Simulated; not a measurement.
# MoS2F (slab): what the fields show

```
CELL_PARAMETERS angstrom
3.13466 0.00000 0.00000
-1.56733 2.71469 0.00000
0.00000 0.00000 20.21879
ATOMIC_POSITIONS crystal
S 0.00000 0.00000 0.19784
Mo 0.66667 0.33333 0.27743
S 0.33333 0.66667 0.35703
F 0.33333 0.66667 0.52371
```

A point of a scan over the structure, not its minimum; PAW files of the earlier set (soft_1); spin-polarised.

All numbers below come from DFT PBE+D3(BJ), scalar-relativistic, plane waves, PAW.

In a PAW calculation such maps are meaningful between the atoms, not at the nuclei.

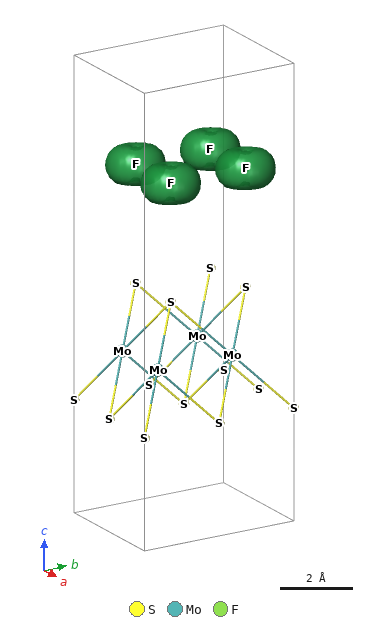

Figure 1. Isosurface of the magnetisation density (up minus down) at +0.08 e/Å³ (green), seen slightly off an axis. Sticks mark near contacts.

> Describe the spin distribution.

The spin density sits on F: +0.9 μB in one cell of 4 atoms: a single local moment. The cell of the calculation (4 atoms) carries 0.9 μB of net spin moment.

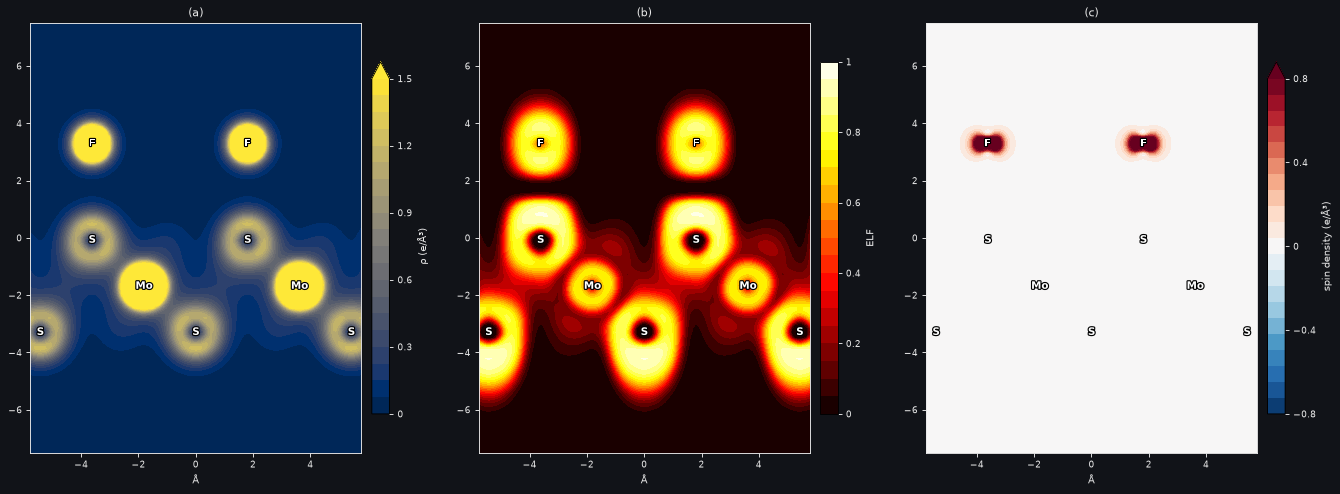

Figure 2. (a) valence electron density; (b) ELF; (c) spin density (up minus down) on the (110) plane of the calculation cell, a cut from vacuum to vacuum.

> Describe what can be read from this map.

The plane passes through S, Mo and F nuclei.
Mo–S (2.42 Å): the density is about 0.56 e/Å³ at the midpoint; the ELF peaks at about 0.85 in the valence shell of S, 0.8 Å from its nucleus, and is about 0.40 at the midpoint.
The density dies away to nearly zero in the vacuum.
The features right at Mo lie inside the PAW spheres, where the map follows smoothed inner orbitals and isn't to be read closely.

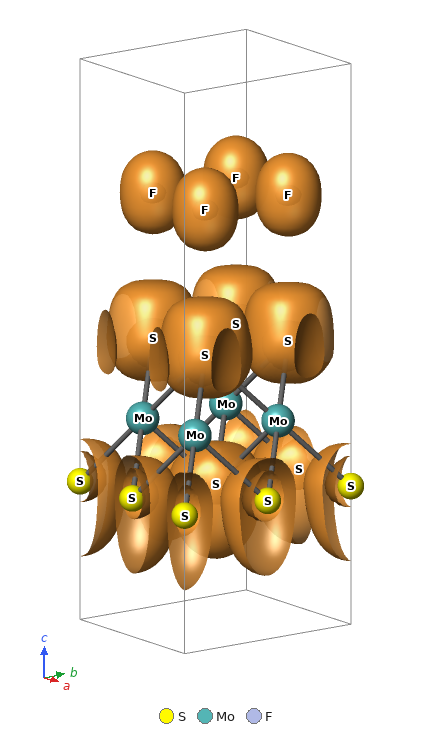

Figure 3. Isosurface of the ELF at 0.7 (orange), seen slightly off an axis. Core shells and regions of very low density are left out. Sticks mark near contacts.

> Where are the electrons localised?

At this value the surface marks out one region wrapped around F (its valence shell) and two regions wrapped around S (the valence shell of each), counted in one cell of 4 atoms. Counts are for one cell; the picture repeats the cell along the surface.


 F–F (3.13 Å): the ELF is about 0 at the midpoint; no localised pair shows between them.

> Metal or insulator at this level of theory?

It is metallic or semimetallic at this level of theory: no gap opens.

Run time: the PBE+D3(BJ) single point behind this (4 atoms in its input) took 42 s of wall time on one thread of AMD EPYC 7571, with a peak memory of 0.47 GiB. Launch command: `dft run input.yaml --threads 1 --pin off --max-ram 3072MiB --backend cpu --events-out ev --progress --plain --runs-dir out`. The host was shared with other jobs. The program was a development build.
